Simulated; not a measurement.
**Rb2CoF6 (Fm-3m): one cell, many starting occupations (series 2)**

Aim: start the open shells of Rb2CoF6 (Fm-3m) from different occupation matrices at one fixed cell, and see in which states the SCF ends. Cell and atoms stay fixed.

Program: an electronic-structure code. Level of theory: DFT PBE without U, plane waves, PAW. These are calculated values, not measurements.

### 1 The starting structure

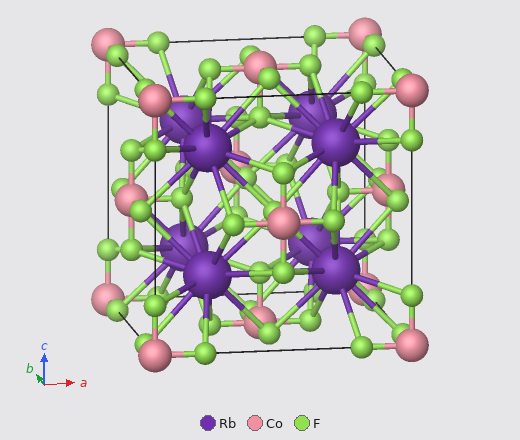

Start, viewed slightly off an axis; rubidium purple, cobalt pink, fluorine green. Atoms on the faces are drawn again on the opposite ones. The cell drawn here is the conventional one.

As a file:

```cif
data_structure
_symmetry_space_group_name_H-M 'P 1'
_symmetry_Int_Tables_number 1
_cell_length_a 5.9821
_cell_length_b 5.9821
_cell_length_c 5.9821
_cell_angle_alpha 60.000
_cell_angle_beta 60.000
_cell_angle_gamma 60.000
_cell_volume 151.37
loop_
_atom_site_label
_atom_site_type_symbol
_atom_site_fract_x
_atom_site_fract_y
_atom_site_fract_z
_atom_site_occupancy
Rb1 Rb 0.25000 0.25000 0.25000 1
Rb2 Rb 0.75000 0.75000 0.75000 1
Co1 Co 0.00000 0.00000 0.00000 1
F1 F 0.80500 0.19500 0.19500 1
F2 F 0.19500 0.80500 0.19500 1
F3 F 0.19500 0.80500 0.80500 1
F4 F 0.80500 0.19500 0.80500 1
F5 F 0.19500 0.19500 0.80500 1
F6 F 0.80500 0.80500 0.19500 1
```

Magnetic order typed: ferromagnetic.

The runs: random orbitals: single harmonics, second filling; random orbitals: single harmonics, first filling; random orbitals: fully mixed, one electron fewer; random orbitals: drawn by pairs, first filling.

An earlier series on this cell reached its lowest free state from «from atoms, default search», perhaps among other starts.

### 2 Random orbitals: single harmonics, second filling

input.yaml reads:

```yaml
crystal:
  lattice:
    - [0.0, 4.22999968, 4.22999968]
    - [4.22999968, 0.0, 4.22999968]
    - [4.22999968, 4.22999968, 0.0]
  atoms:
    - { symbol: Rb, position: [0.25, 0.25, 0.25] }
    - { symbol: Rb, position: [0.75, 0.75, 0.75] }
    - { symbol: Co, position: [0.0, 0.0, 0.0], spin: 3.0 }
    - { symbol: F, position: [0.805, 0.195, 0.195] }
    - { symbol: F, position: [0.195, 0.805, 0.195] }
    - { symbol: F, position: [0.195, 0.805, 0.805] }
    - { symbol: F, position: [0.805, 0.195, 0.805] }
    - { symbol: F, position: [0.195, 0.195, 0.805] }
    - { symbol: F, position: [0.805, 0.805, 0.195] }
basis:
  ecutwfc: 420
  ecutrho_ratio: 4
kpoints:
  mp_grid: { grid: [4, 4, 4] }
hamiltonian:
  xc: pbe
  hubbard:
    sites:
      - { site: 2, l: d, u_eff: 0.0, starting_ns: [{ spin: up, occupation_matrix: s2up }, { spin: down, occupation_matrix: s2down }] }
    occupation_matrices:
      s2up:
        matrix:
          - [0.97, 0.0, 0.0, 0.0, 0.0]
          - [0.0, 0.97, 0.0, 0.0, 0.0]
          - [0.0, 0.0, 0.02, 0.0, 0.0]
          - [0.0, 0.0, 0.0, 0.97, 0.0]
          - [0.0, 0.0, 0.0, 0.0, 0.97]
      s2down:
        matrix:
          - [0.97, 0.0, 0.0, 0.0, 0.0]
          - [0.0, 0.02, 0.0, 0.0, 0.0]
          - [0.0, 0.0, 0.02, 0.0, 0.0]
          - [0.0, 0.0, 0.0, 0.02, 0.0]
          - [0.0, 0.0, 0.0, 0.0, 0.02]
    ns_hold: { iters: 12 }
scf:
  occupations: { method: gaussian, width: 0.05 }
  lower_state_search: "off"
  max_iter: 150
output:
  forces: true
  stress: true
  eigenvalues: true
  populations: true
  hubbard: { sites: [{ site: 2, l: d }] }
magnetization:
  spin_polarized: true
```

The typed matrices put 0.97 on the chosen orbitals and 0.02 on the others, and are held for 12 cycles.

Launch:

```
$ dft run input.yaml --threads 4 --pin off --max-ram 6144MiB --backend cpu --events-out ev --progress --plain --runs-dir out
```

Output:

```text
Warning: crystal.symmetry: narrowed to the stabiliser of the occupation matrices — unitary ops 48 → 8; lowered by the specified shell (site 2, l: d); largest admitted image defect 4.4e-16, smallest excluded 7.1e-1 — at a splitting's scale: the group the occupation matrices' own texture admits
Warning: RAYON_NUM_THREADS=4 ignored (pool sized by the plan → 4); use --threads N
Rb: projections on atomic orbitals take those of the free atom [Ar 3d10] 4s2 4p6 5s1, of charge +0.00 (hamiltonian.pseudopotentials.projection_atoms); the dataset's partial waves leave at most 2.5e-6 of an orbital's norm unspanned inside its sphere
Co: projections on atomic orbitals take those of the free atom [Ne] 3s2 3p6 3d7 4s2, of charge +0.00 (hamiltonian.pseudopotentials.projection_atoms); the dataset's partial waves leave at most 1.4e-6 of an orbital's norm unspanned inside its sphere
F: projections on atomic orbitals take those of the free atom [He] 2s2 2p5, of charge +0.00 (hamiltonian.pseudopotentials.projection_atoms); the dataset's partial waves leave at most 1.6e-8 of an orbital's norm unspanned inside its sphere
Engine: dft, aarch64-unknown-linux-gnu
Pseudopotentials: kind: paw
Pseudopotential: Rb, paw, valence charge 9, recommended cutoff 420 eV (normal), Rb.paw
Pseudopotential: Co, paw, valence charge 17, recommended cutoff 420 eV (normal), Co.paw
Pseudopotential: F, paw, valence charge 7, recommended cutoff 420 eV (normal), F.paw
Functional definition: PBE
  parameter kappa = 0.804
  parameter beta = 0.06672455060314922
  exchange = pbe_x(kappa = kappa, mu = beta*pi^2/3)
  correlation = pbe_c(beta = beta)
Crystal: 9 atoms, lattice volume = 151.374 Å³
Basis set: ecut = 420 eV, 2891 PW (Γ), exchange–correlation on 80×80×80 points (8 copies of the dense FFT grid, shifted against one another)
Bands: 49, of which v1, the nominal top of the filled ones, is band 39 counted from 1 (38 counted from 0)
Symmetry: 8 space group operations
k-points: 18 of 64
Non-local potential: Rb, projectors of the file, l = 0: 3, l = 1: 2, l = 2: 2
Non-local potential: Co, projectors of the file, l = 0: 3, l = 1: 2, l = 2: 3, l = 3: 1
Non-local potential: F, projectors of the file, l = 0: 2, l = 1: 2, l = 2: 1
PAW form: soft (Blöchl's): semilocal exchange-correlation on the pseudo side does not see the compensation charge
PAW one-centre angular grid: Rb, 110 points (default); XC on 64 Gauss nodes
PAW one-centre angular grid: Co, 590 points (default); XC on 64 Gauss nodes
PAW one-centre angular grid: F, 110 points (default); XC on 64 Gauss nodes
Initial density: superposition of atomic densities (chi_scale 0.1, normalization cell, long waves kept (reshape's long-wave potential 0.00 eV rms))
Starting moments: Σ|m| = 3 μB on 1 of 9 sites
Initial wavefunctions: pseudopotential atomic-orbital guess
Functional: x = pbe(κ = 0.804, μ = 0.2195149727645171), c = pbe(β = 0.06672455060314922)
SCF iter   1: F=—  HF=-16496.510438 eV  |F-HF|=—  |Δ(HF+E_count)|=         —  Δρ=8.26e-2 (↑8.26e-2 ↓6.73e-2)  dr2=1.42e1  dr2_m=3.92e0  M=4.963 μB ∫|m|=4.963 μB  β_m=1.00  ethr=3.10e-3  ⟨swp⟩=7.7  Hψ=8089  notcnv=0  defer=7
preconditioner: auto → Resta (q_TF=auto, 2.438 Å⁻¹)  ε∞=3.6  [insulator: Δε(μ)=0.106 eV  Ē_g=14.965 eV  σ=0.050 eV  W_gap=0.81  n_scr=26 (ndim 8)  ℏωp=24.3 eV  f_vac=0.138  D(μ)=1.15/eV (n_scr^D=0)  ε∞_Penn≈3.6]
spin=Collinear: Resta preconditioning applied to the charge; magnetization (m = ρ↑ − ρ↓) channel mixes plain (no charge-response kernel on spin).
SCF iter   2: F=—  HF=-16494.321890 eV  |F-HF|=—  |Δ(HF+E_count)|=    2.19e0  Δρ=7.08e-2 (↑7.08e-2 ↓3.60e-2)  dr2=8.03e0  dr2_m=2.37e0  M=3.000 μB ∫|m|=3.082 μB  β_m=0.30  ethr=3.10e-3  ⟨swp⟩=3.1  Hψ=3794  notcnv=0  defer=182
SCF iter   3: F=—  HF=-16493.770989 eV  |F-HF|=—  |Δ(HF+E_count)|=   5.51e-1  Δρ=4.50e-2 (↑4.50e-2 ↓2.67e-2)  dr2=3.55e0  dr2_m=1.15e0  M=3.000 μB ∫|m|=3.109 μB  β_m=0.30  ethr=3.10e-3  ⟨swp⟩=3.0  Hψ=3547  notcnv=0  defer=177
SCF iter   4: F=—  HF=-16494.631105 eV  |F-HF|=—  |Δ(HF+E_count)|=   8.60e-1  Δρ=7.01e-2 (↑7.01e-2 ↓3.99e-2)  dr2=9.65e0  dr2_m=1.04e0  M=5.000 μB ∫|m|=5.000 μB  β_m=1.00  ethr=3.10e-3  ⟨swp⟩=3.3  Hψ=3753  notcnv=0  defer=182
SCF iter   5: F=—  HF=-16493.020103 eV  |F-HF|=—  |Δ(HF+E_count)|=    1.61e0  Δρ=2.40e-2 (↑2.40e-2 ↓1.29e-2)  dr2=9.57e-1  dr2_m=1.33e-1  M=4.522 μB ∫|m|=4.526 μB  β_m=1.00  ethr=3.10e-3  ⟨swp⟩=2.5  Hψ=3476  notcnv=0  defer=195
SCF iter   6: F=—  HF=-16493.323506 eV  |F-HF|=—  |Δ(HF+E_count)|=   3.03e-1  Δρ=5.25e-2 (↑5.25e-2 ↓3.04e-2)  dr2=1.67e0  dr2_m=1.97e0  M=3.000 μB ∫|m|=3.127 μB  β_m=0.30  ethr=1.24e-3  ⟨swp⟩=2.7  Hψ=3222  notcnv=0  defer=183
SCF iter   7: F=—  HF=-16493.385555 eV  |F-HF|=—  |Δ(HF+E_count)|=   6.20e-2  Δρ=4.02e-2 (↑4.02e-2 ↓2.10e-2)  dr2=1.16e0  dr2_m=1.01e0  M=3.000 μB ∫|m|=3.117 μB  β_m=0.30  ethr=1.24e-3  ⟨swp⟩=1.7  Hψ=1835  notcnv=0  defer=184
SCF iter   8: F=—  HF=-16493.255859 eV  |F-HF|=—  |Δ(HF+E_count)|=   1.30e-1  Δρ=5.26e-3 (↑4.09e-3 ↓5.26e-3)  dr2=5.06e-2  dr2_m=1.27e-2  M=3.627 μB ∫|m|=3.658 μB  β_m=1.00  ethr=1.24e-3  ⟨swp⟩=2.5  Hψ=1916  notcnv=0  defer=184
SCF iter   9: F=—  HF=-16493.283391 eV  |F-HF|=—  |Δ(HF+E_count)|=   2.75e-2  Δρ=4.33e-3 (↑4.33e-3 ↓3.07e-3)  dr2=5.34e-2  dr2_m=7.40e-4  M=3.636 μB ∫|m|=3.665 μB  β_m=1.00  ethr=6.57e-5  ⟨swp⟩=1.8  Hψ=2777  notcnv=0  defer=187
SCF iter  10: F=—  HF=-16493.291312 eV  |F-HF|=—  |Δ(HF+E_count)|=   7.92e-3  Δρ=1.56e-2 (↑1.56e-2 ↓9.23e-3)  dr2=1.30e-1  dr2_m=1.79e-1  M=3.174 μB ∫|m|=3.264 μB  β_m=0.30  ethr=6.57e-5  ⟨swp⟩=1.7  Hψ=1655  notcnv=0  defer=187
[... 7 lines left out ...]
spin-set hold released at iteration 15 (site moments' squared step at or under half its running peak, from the soft ceiling on): the magnetisation degrees of freedom join the quasi-Newton model from the next iteration; the mixer history was flushed
[... 6 lines left out ...]
SCF iter  22: F=—  HF=-16512.916082 eV  |F-HF|=—  |Δ(HF+E_count)|=   1.64e-3  Δρ=5.92e-3 (↑6.58e-4 ↓5.92e-3)  dr2=1.78e-2  dr2_m=1.18e-2  M=1.000 μB ∫|m|=1.044 μB  β_m=0.67  ethr=2.03e-5  ⟨swp⟩=2.0  Hψ=3155  notcnv=0  defer=122
SCF iter  23: F=—  HF=-16512.914905 eV  |F-HF|=—  |Δ(HF+E_count)|=   1.18e-3  Δρ=7.89e-4 (↑1.81e-4 ↓7.89e-4)  dr2=3.68e-4  dr2_m=2.01e-4  M=1.000 μB ∫|m|=1.044 μB  β_m=0.83  ethr=2.03e-5  ⟨swp⟩=2.0  Hψ=3118  notcnv=0  defer=122
SCF iter  24: F=—  HF=-16512.914978 eV  |F-HF|=—  |Δ(HF+E_count)|=   7.31e-5  Δρ=2.72e-4 (↑2.28e-4 ↓2.72e-4)  dr2=2.48e-4  dr2_m=3.19e-6  M=1.000 μB ∫|m|=1.044 μB  β_m=0.89  ethr=4.78e-7  ⟨swp⟩=2.0  Hψ=3146  notcnv=0  defer=122
SCF iter  25: F=—  HF=-16512.915009 eV  |F-HF|=—  |Δ(HF+E_count)|=   3.01e-5  Δρ=3.54e-4 (↑2.94e-4 ↓3.54e-4)  dr2=3.57e-4  dr2_m=1.36e-5  M=1.000 μB ∫|m|=1.044 μB  β_m=0.66  ethr=3.22e-7  ⟨swp⟩=2.0  Hψ=3046  notcnv=0  defer=122
SCF iter  26: F=—  HF=-16512.914958 eV  |F-HF|=—  |Δ(HF+E_count)|=   5.02e-5  Δρ=9.96e-5 (↑6.98e-5 ↓9.96e-5)  dr2=2.53e-5  dr2_m=1.18e-6  M=1.000 μB ∫|m|=1.044 μB  β_m=0.78  ethr=3.22e-7  ⟨swp⟩=2.0  Hψ=2380  notcnv=0  defer=122
SCF iter  27: F=—  HF=-16512.914964 eV  |F-HF|=—  |Δ(HF+E_count)|=   5.27e-6  Δρ=5.22e-5 (↑3.11e-5 ↓5.22e-5)  dr2=5.96e-6  dr2_m=3.80e-7  M=1.000 μB ∫|m|=1.044 μB  β_m=0.87  ethr=3.29e-8  ⟨swp⟩=2.4  Hψ=2392  notcnv=0  defer=122
SCF iter  28: F=—  HF=-16512.914963 eV  |F-HF|=—  |Δ(HF+E_count)|=   2.13e-7  Δρ=2.33e-5 (↑3.82e-6 ↓2.33e-5)  dr2=3.04e-7  dr2_m=1.78e-7  M=1.000 μB ∫|m|=1.044 μB  β_m=0.87  ethr=7.74e-9  ⟨swp⟩=2.0  Hψ=2385  notcnv=0  defer=122
iter 29 did not close the SCF: its close was put off for a magnetic moment that had not settled (scf_convergence_deferred on its scf_iter line)
SCF iter  29: F=-16512.914963 eV  HF=-16512.914963 eV  |F-HF|=3.60e-8  |Δ(HF+E_count)|=   7.84e-9  Δρ=5.83e-6 (↑3.42e-6 ↓5.83e-6)  dr2=5.01e-8  dr2_m=8.98e-9  M=1.000 μB ∫|m|=1.044 μB  β_m=0.93  ethr=1.30e-10  ⟨swp⟩=10.6  Hψ=8715  notcnv=0
SCF iter  30: F=-16512.914963 eV  HF=-16512.914963 eV  |F-HF|=6.94e-9  |Δ(HF+E_count)|=   3.48e-9  Δρ=1.87e-6 (↑1.33e-6 ↓1.87e-6)  dr2=7.60e-9  dr2_m=5.50e-10  M=1.000 μB ∫|m|=1.044 μB  ethr=6.50e-11  ⟨swp⟩=2.4  Hψ=4998  notcnv=0
WARN: hamiltonian.hubbard: on 2 of 2 specified blocks the occupation matrix of this SCF's result fails the test of the specified filling. At site 2 ↑ (sites count from 0 in the list of atoms of the cell that this SCF solves) the least filled combination of the orbitals specified full has occupation 0.432, and the fullest combination of the orbitals specified empty has occupation 0.994; the filling counts as kept where the first is at least 0.75 and exceeds the second by more than 0.25. The same holds at site 2 ↓. The state of this SCF's result may not hold the specified filling, though these bounds can also misjudge a state that does. This warning does not say which state is lower in energy, or whether the specified filling is a self-consistent state at all; see hamiltonian.hubbard.sites[].starting_ns, Limitations, and scf.initial_density.shell_occupations in the input reference
SCF 1 converged in 30 iterations: F = -16512.914963 eV  dr2 = 7.60e-9
SCF converged after 30 iterations
Magnetization: 1.0000 μB (39.0000 up, 38.0000 down)
Absolute magnetization: 1.0472 μB (∫|ρ↑−ρ↓|, with the PAW one-centre terms)
Spin contamination: 0.0020 ħ² per cell (⟨S²⟩ above its minimum at these occupations)
Per-site moments (μB) at R_I (Å): [(0.0020179745025011055, 1.2486527423504272), (0.0020179745025009884, 1.248652742350427), (0.6931763909988723, 0.6805011985199998), (0.029058312702048523, 0.6805011985199999), (0.02905630338256341, 0.6805011985199999), (0.029058312702048516, 0.6805011985199998), (0.029056303382563372, 0.6805011985199998), (0.0290556420828647, 0.6805011985199999), (0.02905564208286468, 0.6805011985199998)]
Free energy (F): -16512.914963 eV
Harris-Foulkes:  -16512.914963 eV  (|F-HF|=6.94e-9)
Internal energy: -16512.886299 eV  (E = F + TS)
E sigma→0 (E₀):  -16512.900631 eV
Entropy (-TS):   -0.028664 eV (-3.185 meV/atom)
Fermi energy:    3.633344 eV
--- Per-component energies (eV) ---
  E_band       = -915.027669
  E_kinetic    = 2091.725408
  E_local      = -12263.459868  (includes V_loc(G=0)·N_el)
  E_nonlocal   = 1237.200456
  E_hartree    = 5031.165092
  E_xc         = -903.711870
  E_vxc        = -1099.156291  (∫ρ·V_xc dr)
  E_paw        = -7947.090802  (= ΣΔE_a)
  E_vpaw       = -943.687272  (= ΣTr[D̂ρ^β])
  E_aug_tail   = 0.012310  (compensation charges beyond the density's cutoff)
  E_ewald      = -3758.727026
  E_smearing   = -0.028664  (= −TS)
  E_closure    = 0.000000  (closes the sum)
  Σ components = -16512.914963   (vs F -16512.914963, Δ=0.00e0)
--- Specified on-site occupations, and those of the state reported ---
  electrons in the specified blocks: 4.9500 specified, 6.9502 found
  site 2 (l=d) ↑: largest change of an orbital's occupation 0.9738; electrons 3.9000 specified, 3.8461 found; spectral distance 0.6788
  site 2 (l=d) ↓: largest change of an orbital's occupation 0.7433; electrons 1.0500 specified, 3.1041 found; spectral distance 1.2031
--- Forces (eV/Å), atoms counted from 1 ---
  atom   1  Rb     0.00000000     0.00000000     0.00000000
  atom   2  Rb    -0.00000000     0.00000000     0.00000000
  atom   3  Co     0.00000000     0.00000000     0.00000000
  atom   4  F      5.43367180     0.00000000     0.00000000
  atom   5  F      0.00000000     5.43367745     0.00000000
  atom   6  F     -5.43367180     0.00000000     0.00000000
  atom   7  F      0.00000000    -5.43367745     0.00000000
  atom   8  F      0.00000000     0.00000000     5.43368802
  atom   9  F      0.00000000     0.00000000    -5.43368802
  max |Σ_I F_I| component: 1.78e-15 eV/Å
--- Stress (GPa, compression-positive) ---
       19.502273       0.000000       0.000000
        0.000000      19.502304       0.000000
        0.000000       0.000000      19.502381
  P = ⅓ Tr σ = 19.5023 GPa (195.023 kbar)
--- Band table (eV; the first three rows and the last of 36) ---
  k-point 0 ↑: bands = ["-93.3635", "-56.6604", "-56.6604", "-56.6603", "-21.2481", "-21.1118", "-20.0585", "-19.0260", "-19.0260", "-18.9774", "-18.9774", "-18.9774", "-5.5938", "-5.5938", "-5.5938", "-5.2540", "-5.2540", "-5.2540", "-3.1277", "-3.1277", "-2.7398", "-2.4971", "-2.4971", "-2.4971", "-1.3917", "-1.3917", "-1.3917", "0.2977", "0.2977", "0.2977", "0.5467", "0.5467", "0.5467", "1.2160", "1.2160", "1.2161", "2.8618", "2.8619", "2.8619", "6.3738", "6.3738", "8.7369", "11.0659", "11.0660", "11.9317", "11.9318", "11.9318", "14.0118", "14.0118"]
  k-point 1 ↑: bands = ["-93.3635", "-56.6604", "-56.6604", "-56.6603", "-21.2142", "-21.1197", "-20.0935", "-19.0290", "-19.0290", "-18.9788", "-18.9752", "-18.9752", "-5.5215", "-5.5215", "-5.4400", "-5.2729", "-5.2729", "-5.2239", "-3.1419", "-3.1418", "-2.6901", "-2.6183", "-2.5497", "-2.5497", "-1.4923", "-1.3694", "-1.3694", "0.2589", "0.2589", "0.3168", "0.3808", "0.5369", "0.5369", "1.1817", "1.1817", "1.1923", "2.8221", "2.8617", "2.8618", "6.3292", "6.3293", "9.3509", "11.4448", "11.4448", "11.6385", "12.3088", "12.3088", "13.6016", "13.7159"]
  k-point 2 ↑: bands = ["-93.3635", "-56.6604", "-56.6604", "-56.6603", "-21.1596", "-21.1466", "-20.1300", "-19.0318", "-19.0318", "-18.9802", "-18.9733", "-18.9733", "-5.4154", "-5.4154", "-5.3234", "-5.3234", "-5.2410", "-5.2162", "-3.1577", "-3.1577", "-2.8506", "-2.6023", "-2.6023", "-2.5467", "-1.5951", "-1.3477", "-1.3477", "0.2216", "0.2228", "0.2228", "0.3376", "0.5313", "0.5313", "1.1443", "1.1444", "1.1677", "2.7818", "2.8616", "2.8616", "6.2871", "6.2871", "10.3421", "11.1008", "12.1521", "12.1521", "12.5572", "12.5572", "13.1631", "13.4347"]
  k-point 17 ↓: bands = ["-92.4415", "-55.7667", "-55.7667", "-55.7667", "-21.1554", "-21.1250", "-20.1001", "-18.9826", "-18.9618", "-18.9220", "-18.9220", "-18.8970", "-5.4030", "-5.4030", "-5.3617", "-5.2033", "-5.2033", "-5.1035", "-3.0431", "-2.9454", "-2.6027", "-2.4733", "-2.3891", "-2.3891", "-1.4160", "-1.4160", "-1.3505", "0.2226", "0.2576", "0.3691", "0.3691", "0.5466", "0.5466", "1.1837", "1.1837", "1.2937", "3.4938", "3.6571", "3.6571", "6.4029", "6.7648", "10.7518", "11.0505", "11.7093", "11.8342", "12.8887", "13.1589", "13.1590", "13.9075"]
Occupation matrices written to <dir>
--- Löwdin populations: 9 sites ---
  site symbol       q [e]    m [muB]
     0     Rb      8.1483     0.0002
     1     Rb      8.1483     0.0002
     2     Co     15.4746     0.7277
     3      F      7.4996     0.0440
     4      F      7.4996     0.0440
     5      F      7.4996     0.0440
     6      F      7.4996     0.0440
     7      F      7.4996     0.0440
     8      F      7.4996     0.0440
  spilling = 0.003000 (of n_electrons = 77.000000)
--- Occupation matrices: 1 shell (run DFT+U table (all-electron-ortho-atomic); ε = 2.00e-2, provisional) ---
  Co2 d_3D: site group Oh (m-3m)
  Co2 d_3D up     Tr n = 3.8461  λ = 0.432 0.432 0.994 0.994 0.994  [2× z2 0.50 (Eg 1.00) Eg(1.00) | 3× xz 0.33 (T2g 1.00) T2g(1.00)]
  Co2 d_3D dn     Tr n = 3.1041  λ = 0.407 0.407 0.763 0.763 0.763  [2× z2 0.50 (Eg 1.00) Eg(1.00) | 3× xz 0.33 (T2g 1.00) T2g(1.00)]
  specified occupation → Co2 d_3D up: matrix, ‖Δ‖_F = 1.2359, Tr Δ = +0.0539, displaced = 1.0483, d_λ = 0.6788; orbital distance = 1.2247
  specified occupation → Co2 d_3D dn: matrix, ‖Δ‖_F = 1.4574, Tr Δ = -2.0541, displaced = 1.5899, d_λ = 1.2031; orbital distance = 1.1547
  Tr n, λ and their labels are of the run-group-symmetrised matrices; stabiliser: 48 of 96 elements of G0×{1,Θ} (closed), max defect 3.5e-5 at τ = 4.2e-3
```

It took 15 s on 4 threads of Arm Neoverse V1, shared host; peak memory 0.67 GiB.

Result: no gap, pressure 19.5 GPa, moments in spheres Co 0.69 μB, largest force component 5.43 eV/Å, 8 symmetry operations imposed. The program reports that the typed filling wasn't kept.

How the shells are filled (orbitals counted by the eigenvalues of the occupation matrices):

| shell | channel | electrons | over 0.8 | 0.2 to 0.8 | under 0.2 |
| --- | --- | --- | --- | --- | --- |
| Co 3d (atom 3) | up | 3.85 | 3 | 2 | 0 |
| Co 3d (atom 3) | down | 3.10 | 0 | 5 | 0 |

[end of part 1 of 4]
